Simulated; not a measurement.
**BSiHO+ (doublet): correlated methods under varied settings**

What do other methods and options give for BSiHO+ (doublet) at this geometry, and how long do they take?

Computed with an electronic-structure code, Gaussian basis. Level: the settings change from run to run.

14 further runs of the same task are left out: 6 that didn't finish, 8 set aside as unsound or not needed. Runs told in other sessions of the task aren't counted.

### Step 1. The geometry

The geometry is a PBE0/def2-TZVP stationary point (not a proven minimum) of the parent state, kept for this charge and spin.

4 atoms, charge 1, spin multiplicity 2.

Atoms are counted from 1 here; the program's logs count them from 0.

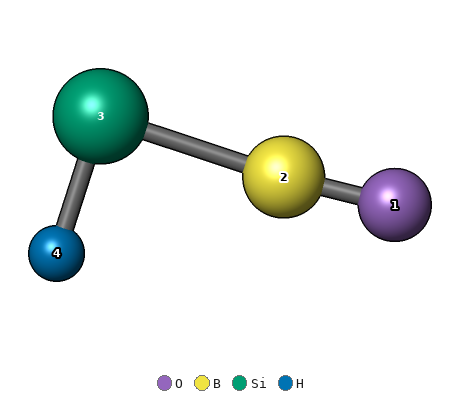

The geometry (oxygen purple, boron yellow, silicon teal, hydrogen blue); atoms are numbered from 1 in the order of the file.

### Step 2. CASSCF(3,5)/6-31G

Input file in.yaml:

```yaml
crystal:
  periodic: [false, false, false]
  atoms:
    - {symbol: O, position_ang: [0.000000, 0.023096, 1.916557]}
    - {symbol: B, position_ang: [0.000000, 0.040635, 0.711413]}
    - {symbol: Si, position_ang: [0.000000, -0.080455, -1.315687]}
    - {symbol: H, position_ang: [0.000000, 1.439380, -1.392054]}
basis:
  gaussian: {orbitals: 6-31G}
total_charge: 1
magnetization: {spin_polarized: false, initial_magnetization: 1}
correlation: {active_space: {window: {electrons: 3, orbitals: 5}}}
```

Command:

```bash
$ dft run in.yaml --threads 1 --pin off --events-out ev --progress --plain --max-ram 2393MiB
```

The program printed:

```text
Functional definition: HF
  name "HF"
  cite "Fock, Z. Phys. 61, 126 (1930) doi:10.1007/BF01340294"
  parent pbe
  exchange = exact_x
  correlation = 0
373 factors; integrals over basis functions are off by at most 2.1e-4 eV
mean field evaluation 1: about -10562.3497 eV, gradient 7.0e1 eV
mean field evaluation 2: about -10562.3611 eV, gradient 7.0e1 eV
mean field evaluation 4: about -10573.1179 eV, gradient 2.2e1 eV
mean field evaluation 8: about -10574.7341 eV, gradient 3.7e-1 eV
mean field evaluation 16: about -10572.9726 eV, gradient 2.1e-1 eV
mean field evaluation 32: about -10573.0017 eV, gradient 3.8e-1 eV
mean field evaluation 64: about -10574.7204 eV, gradient 3.8e-1 eV
mean field -10574.73511776 eV, -388.6143477647 hartree, gradient 8.2e-6 eV, S^2 0.750000; 7 other end points of the search recorded, 0 dependent functions left out
reference -10574.73511776 eV, -388.6143477647 hartree; 14, 13 occupied and 19, 20 virtual orbitals, 373 factors
state -10575.62550193 eV, -388.6470687794 hartree
1 active orbitals were swapped for others, from the solution at -10575.62043236 eV, -388.6468824763 hartree to that at -10575.62550193 eV, -388.6470687794 hartree; typed "places" are swapped only where nearly empty or full, and so, without "given_window_search", are "orbital_numbers", "shells" and a window whose orbitals a file names under [Active]
Total energy: -10575.62550193 eV, -388.6470687794 hartree
```

Run time: 3.9 s. Hardware: 1 thread of Arm Neoverse V1, shared host.

From the report: 50 determinants; active occupations 1.92, 1.00, 0.07, 0.00, 0.00.

### Step 3. CCSD(T) on UHF/cc-pVDZ

in.yaml: that of step 2 with these lines changed.

```diff
@@ -8,5 +8,6 @@
 basis:
-  gaussian: {orbitals: 6-31G}
+  gaussian: {orbitals: cc-pVDZ, fitting: {mean_field: def2-universal-jkfit}}
 total_charge: 1
-magnetization: {spin_polarized: false, initial_magnetization: 1}
-correlation: {active_space: {window: {electrons: 3, orbitals: 5}}}
+magnetization: {spin_polarized: true, initial_magnetization: 1}
+correlation: {method: ccsd_t, electrons: outside_noble_gas}
+output: {forces: true}
```

Launched as before.

The program printed, shortened:

```text
Functional definition: HF
  name "HF"
  cite "Fock, Z. Phys. 61, 126 (1930) doi:10.1007/BF01340294"
  parent pbe
[...]
298 factors; integrals over basis functions are off by at most 3.9e-1 eV
[...]
mean field -10577.35533589 eV, -388.7106390051 hartree, gradient 2.3e-6 eV, S^2 0.762670; 22 other end points of the search recorded, 0 dependent functions left out
determinant -10577.35533589 eV, -388.7106390051 hartree, with singles and doubles -10586.59326438 eV, -389.0501266155 hartree
determinant -10575.92471513 eV, -388.6580646619 hartree, with singles and doubles -10584.18637151 eV, -388.9616749337 hartree
determinant -10575.54042367 eV, -388.6439422113 hartree, with singles and doubles -10583.31509183 eV, -388.9296559961 hartree
determinant -10574.90265405 eV, -388.6205046097 hartree, with singles and doubles -10582.81750522 eV, -388.9113700255 hartree
[...]
7 core orbitals not correlated: weight in the atoms' cores, before any rotation towards them, 1.000 or more for the frozen orbitals, at most 0.000 for the correlated occupied ones
reference -10577.35533589 eV, -388.7106390051 hartree; 7, 6 occupied and 37, 38 virtual orbitals, 298 factors
second order -8.75916864 eV of doubles, -0.00000000 eV of singles
cycle   1  -9.24042516 eV  change   -2.5e-3 eV  update   3.8e-3
[...]
cycle  17  -9.24271654 eV  change   -5.8e-8 eV  update   2.7e-7
perturbative correction -0.38302222 eV, -0.0140758068 hartree
[...]
Total energy: -10586.98107464 eV, -389.0643783796 hartree
Atom 0 at     0.000000     0.023096     1.916557 Å, force    -0.000000     0.296740     0.830403 eV/Å
Atom 1 at     0.000000     0.040635     0.711413 Å, force     0.000000    -1.458112    -0.845638 eV/Å
Atom 2 at     0.000000    -0.080455    -1.315687 Å, force     0.000000     1.376819     1.307308 eV/Å
Atom 3 at     0.000000     1.439380    -1.392054 Å, force     0.000000    -0.215447    -1.292074 eV/Å
Dipole moment:     0.000000    -0.078397    -1.470060 e Å
```

Run time: 20 s. Hardware: 1 thread of Arm Neoverse V1, shared host.

From the report: ⟨S²⟩ of the determinant 0.763 (pure doublet: 0.75); correlation -9.6257 eV; T1 0.031; largest double amplitude 0.06.

### Step 4. HF (UHF)/cc-pVDZ

in.yaml: that of step 3 with these lines changed.

```diff
@@ -8,6 +8,7 @@
 basis:
-  gaussian: {orbitals: cc-pVDZ, fitting: {mean_field: def2-universal-jkfit}}
+  gaussian: {orbitals: cc-pVDZ, point_charges: [{charge: -0.50, position_ang: [2.820, -0.677, 0.312]}]}
 total_charge: 1
 magnetization: {spin_polarized: true, initial_magnetization: 1}
-correlation: {method: ccsd_t, electrons: outside_noble_gas}
-output: {forces: true}
+hamiltonian: {xc: hf}
+scf: {lower_state_search: full}
+output: {orbitals: {seedname: orbitals}}
```

The command is unchanged.

The program printed, shortened:

```text
Functional definition: HF
  name "HF"
  cite "Fock, Z. Phys. 61, 126 (1930) doi:10.1007/BF01340294"
  parent pbe
[...]
488 factors; integrals over basis functions are off by at most 1.2e-3 eV
[...]
mean field -10579.72860997 eV, -388.7978552186 hartree, gradient 5.3e-5 eV, S^2 0.760624; 3 other end points of the search recorded, 0 dependent functions left out
reference -10579.72860997 eV, -388.7978552186 hartree; 14, 13 occupied and 37, 38 virtual orbitals, 488 factors
Total energy: -10579.72860997 eV, -388.7978552186 hartree
```

It took 2.3 s on 1 thread of Arm Neoverse V1, shared host.

From the report: ⟨S²⟩ of the determinant 0.761 (pure doublet: 0.75).

### Step 5. CCSD(T)/cc-pVDZ

Input file in.yaml:

```yaml
crystal:
  periodic: [false, false, false]
  atoms:
    - {symbol: O, position_ang: [0.000000, 0.023096, 1.916557]}
    - {symbol: B, position_ang: [0.000000, 0.040635, 0.711413]}
    - {symbol: Si, position_ang: [0.000000, -0.080455, -1.315687]}
    - {symbol: H, position_ang: [0.000000, 1.439380, -1.392054]}
basis:
  gaussian: {orbitals: cc-pVDZ}
total_charge: 1
magnetization: {spin_polarized: true, initial_magnetization: 1}
hamiltonian: {xc: {name: PBE0}}
correlation: {method: ccsd_t, electrons: valence}
scf: {lower_state_search: off}
output: {forces: true}
```

Launched as before.

The program printed, shortened:

```text
Functional definition: PBE0
  name "PBE0"
  cite "Adamo & Barone, J. Chem. Phys. 110, 6158 (1999) doi:10.1063/1.478522"
  cite "Perdew, Burke & Ernzerhof, Phys. Rev. Lett. 77, 3865 (1996) doi:10.1103/PhysRevLett.77.3865"
  parent pbe
[...]
488 factors; integrals over basis functions are off by at most 1.2e-3 eV
[...]
mean field -10599.88187684 eV, -389.5384741158 hartree, gradient 4.1e-6 eV, S^2 0.753879; 0 other end points of the search recorded, 0 dependent functions left out
7 core orbitals not correlated: weight in the atoms' cores, before any rotation towards them, 1.000 or more for the frozen orbitals, at most 0.000 for the correlated occupied ones
reference -10576.83764059 eV, -388.6916140537 hartree; 7, 6 occupied and 37, 38 virtual orbitals, 488 factors
second order -9.46320711 eV of doubles, -0.35737248 eV of singles
cycle   1  -8.94117161 eV  change    8.5e-1 eV  update   1.8e-1
[...]
cycle  19  -9.64438453 eV  change    4.5e-7 eV  update   6.6e-7
perturbative correction -0.45091681 eV, -0.0165708872 hartree
[...]
Total energy: -10586.93294193 eV, -389.0626095352 hartree
Atom 0 at     0.000000     0.023096     1.916557 Å, force    -0.000000     0.298128     0.865539 eV/Å
Atom 1 at     0.000000     0.040635     0.711413 Å, force     0.000000    -1.459733    -0.868672 eV/Å
Atom 2 at     0.000000    -0.080455    -1.315687 Å, force    -0.000000     1.371878     1.295239 eV/Å
Atom 3 at     0.000000     1.439380    -1.392054 Å, force    -0.000000    -0.210273    -1.292105 eV/Å
Dipole moment:     0.000000    -0.078176    -1.467211 e Å
Checks for a lower state left out: starts, cluster_reference, orbital_swaps, neighbouring_geometries, increment
```

It took 10 s on 1 thread of Arm Neoverse V1, shared host.

From the report: ⟨S²⟩ of the determinant 0.754 (pure doublet: 0.75); correlation -10.0953 eV; T1 0.016; largest double amplitude 0.06. The orbitals are Kohn-Sham ones, so correlation energy and T1 don't compare with those on Hartree-Fock orbitals.

### Step 6. CCSD(T) on UHF/cc-pVDZ

in.yaml: that of step 5 with these lines changed.

```diff
@@ -11,5 +11,4 @@
 magnetization: {spin_polarized: true, initial_magnetization: 1}
-hamiltonian: {xc: {name: PBE0}}
-correlation: {method: ccsd_t, electrons: valence}
-scf: {lower_state_search: off}
+correlation: {method: ccsd_t, electrons: outside_noble_gas}
+accuracy: high
 output: {forces: true}
```

Launched as before.

The program printed, shortened:

```text
Functional definition: HF
  name "HF"
  cite "Fock, Z. Phys. 61, 126 (1930) doi:10.1007/BF01340294"
  parent pbe
[...]
1037 factors; integrals over basis functions are off by at most 3.3e-9 eV
[...]
mean field -10577.35662198 eV, -388.7106862681 hartree, gradient 3.1e-8 eV, S^2 0.762676; 22 other end points of the search recorded, 0 dependent functions left out
determinant -10577.35662198 eV, -388.7106862681 hartree, with singles and doubles -10586.59413447 eV, -389.0501585905 hartree
determinant -10575.92578162 eV, -388.6581038545 hartree, with singles and doubles -10584.18733956 eV, -388.9617105091 hartree
determinant -10575.54170398 eV, -388.6439892615 hartree, with singles and doubles -10583.31615010 eV, -388.9296948867 hartree
determinant -10574.90387587 eV, -388.6205495111 hartree, with singles and doubles -10582.81850671 eV, -388.9114068296 hartree
[...]
7 core orbitals not correlated: weight in the atoms' cores, before any rotation towards them, 1.000 or more for the frozen orbitals, at most 0.000 for the correlated occupied ones
reference -10577.35662198 eV, -388.7106862681 hartree; 7, 6 occupied and 37, 38 virtual orbitals, 1037 factors
second order -8.76100270 eV of doubles, -0.00000000 eV of singles
cycle   1  -9.24001016 eV  change   -2.5e-3 eV  update   3.8e-3
[...]
cycle  29  -9.24230219 eV  change  -5.1e-10 eV  update   1.5e-9
perturbative correction -0.38298217 eV, -0.0140743351 hartree
[...]
Total energy: -10586.98190635 eV, -389.0644089442 hartree
Atom 0 at     0.000000     0.023096     1.916557 Å, force     0.000000     0.296822     0.826950 eV/Å
Atom 1 at     0.000000     0.040635     0.711413 Å, force     0.000000    -1.458221    -0.842040 eV/Å
Atom 2 at     0.000000    -0.080455    -1.315687 Å, force    -0.000000     1.378600     1.307099 eV/Å
Atom 3 at     0.000000     1.439380    -1.392054 Å, force     0.000000    -0.217201    -1.292009 eV/Å
Dipole moment:     0.000000    -0.078478    -1.469921 e Å
```

It took 48 s on 1 thread of Arm Neoverse V1, shared host; peak memory 0.29 GiB.

From the report: ⟨S²⟩ of the determinant 0.763 (pure doublet: 0.75); correlation -9.6253 eV; T1 0.031; largest double amplitude 0.06.

[end of part 1 of 2]
